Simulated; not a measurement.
# How the valence spectrum of LuPd₃ changes with photon energy

LuPd₃ (space group Pm3̄m, No. 221), a = 4.029 Å. Calculated with the LDA functional (a plane-wave cutoff of 420 eV and 8 × 8 × 8 k-points); the density of states was taken on 12 × 12 × 12 k-points. Each shell's density of states is weighted with its atomic cross section and its angular factor (linearly polarised light, analyser at 30°) and broadened (Gaussian of 0.3 eV, Lorentzian of 0.2 eV).

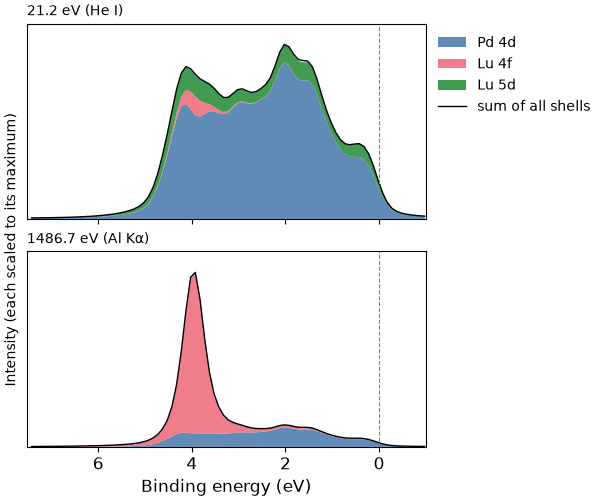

At 21.2 eV the plotted intensity is mainly Pd 4d (85 %) with Lu 5d (13 %). At 1486.7 eV the plotted intensity is mostly Lu 4f (63 %) with Pd 4d (35 %). The share of Lu 4f grows the most on going to the higher photon energy. Between 21.2 and 1486.7 eV the cross section per electron falls by a factor of 1700 for Pd 4d and of 14 for Lu 4f.

Kohn–Sham levels stand in for ionisation energies here, which is an approximation. LDA puts filled localised shells such as Lu 4f too close to the Fermi level. Spin–orbit coupling is left out; it splits the Lu 4f level in two, over 1 eV apart. LDA also puts this level too high.

Cost of the run (SCF, states at listed k-points, bands and DOS, LDA, LuPd3, 4 atoms, k-mesh 8×8×8, cutoff 420 eV, dense mesh 12×12×12): 2.7 s of wall time on 4 threads of AMD EPYC 9R45 (Zen 5), shared host.
